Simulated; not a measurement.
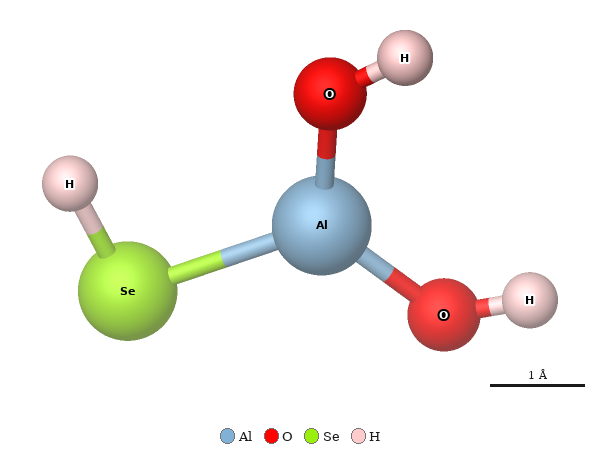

**Figure 1.** The input geometry (ball-and-stick view, seen at a tilt). Sticks mark near contacts.

# AlH₃SeO₂: single-point calculation

- system: AlH₃SeO₂
- method: RHF-CCSD(T), frozen core/def2-TZVPP

The geometry comes from this level: PBE0-D4/def2-TZVP.

## Input file
```yaml
crystal:
  periodic: [false, false, false]
  atoms:
    - {symbol: Al, position_ang: [-0.181906, 0.542584, 0.206972]}
    - {symbol: O, position_ang: [-0.141891, 1.381720, -1.256701]}
    - {symbol: O, position_ang: [-1.336955, -0.605266, 0.657880]}
    - {symbol: Se, position_ang: [1.499791, 1.026913, 1.698718]}
    - {symbol: H, position_ang: [-0.763979, 1.294117, -1.975239]}
    - {symbol: H, position_ang: [-2.079038, -0.885020, 0.126038]}
    - {symbol: H, position_ang: [0.933929, 0.058932, 2.648946]}
basis:
  gaussian: {orbitals: def2-TZVPP}
correlation: {method: ccsd_t}
```

Launch command:
```bash
dft run in.yaml --threads 4 --pin off --events-out ev --progress --plain --max-ram 9574MiB
```

## The program's output
```
Functional definition: HF
  name "HF"
  cite "Fock, Z. Phys. 61, 126 (1930) doi:10.1007/BF01340294"
  parent pbe
  exchange = exact_x
  correlation = 0
1218 factors; integrals over basis functions are off by at most 8.7e-4 eV
mean field evaluation 1: about -76009.3988 eV, gradient 5.3e1 eV
mean field evaluation 2: about -76009.5538 eV, gradient 5.3e1 eV
mean field evaluation 4: about -76014.5812 eV, gradient 2.8e0 eV
mean field evaluation 8: about -76014.6468 eV, gradient 2.7e-1 eV
mean field evaluation 16: about -76009.3992 eV, gradient 5.3e1 eV
mean field -76014.64725355 eV, -2793.4867619895 hartree, gradient 7.2e-6 eV, S^2 0.000000; 0 other end points of the search recorded, 0 dependent functions left out
16 core orbitals not correlated: weight in the atoms' cores, before any rotation towards them, 1.000 or more for the frozen orbitals, at most 0.000 for the correlated occupied ones
reference -76014.64725355 eV, -2793.4867619895 hartree; 17, 17 occupied and 161, 161 virtual orbitals, 1218 factors
second order -22.62102922 eV of doubles, -0.00000000 eV of singles
cycle   1  -22.39209279 eV  change    2.3e-1 eV  update   9.7e-2
cycle   2  -22.88847945 eV  change   -5.0e-1 eV  update   2.8e-2
cycle   3  -22.99198870 eV  change   -1.0e-1 eV  update   1.4e-2
cycle   4  -22.97597326 eV  change    1.6e-2 eV  update   3.4e-3
cycle   5  -22.97541822 eV  change    5.6e-4 eV  update   1.4e-3
cycle   6  -22.97588271 eV  change   -4.6e-4 eV  update   3.9e-4
cycle   7  -22.97552959 eV  change    3.5e-4 eV  update   1.4e-4
cycle   8  -22.97550175 eV  change    2.8e-5 eV  update   3.8e-5
```

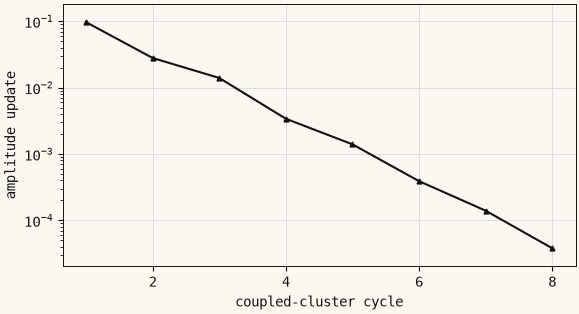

**Figure 2.** Convergence of the coupled-cluster equations: amplitude update against the coupled-cluster cycle. The residual falls at every step.

```
perturbative correction -0.81579033 eV, -0.0299797416 hartree
Total energy: -76038.43854563 eV, -2794.3610758473 hartree
```

## Summary

```tsv
quantity	value
outcome	converged
total energy	−76038.4385 eV
mean-field energy	−76014.6473 eV
CCSD correlation	−22.9755 eV
(T) correction	−0.8158 eV
T1 diagnostic	0.011
SCF solution under orbital rotations	stable
hardware	4 threads of Arm Neoverse V2, 23 GiB of memory available, shared host
wall time	46 s (CPU time 3 min)
peak memory	2.2 GiB
```
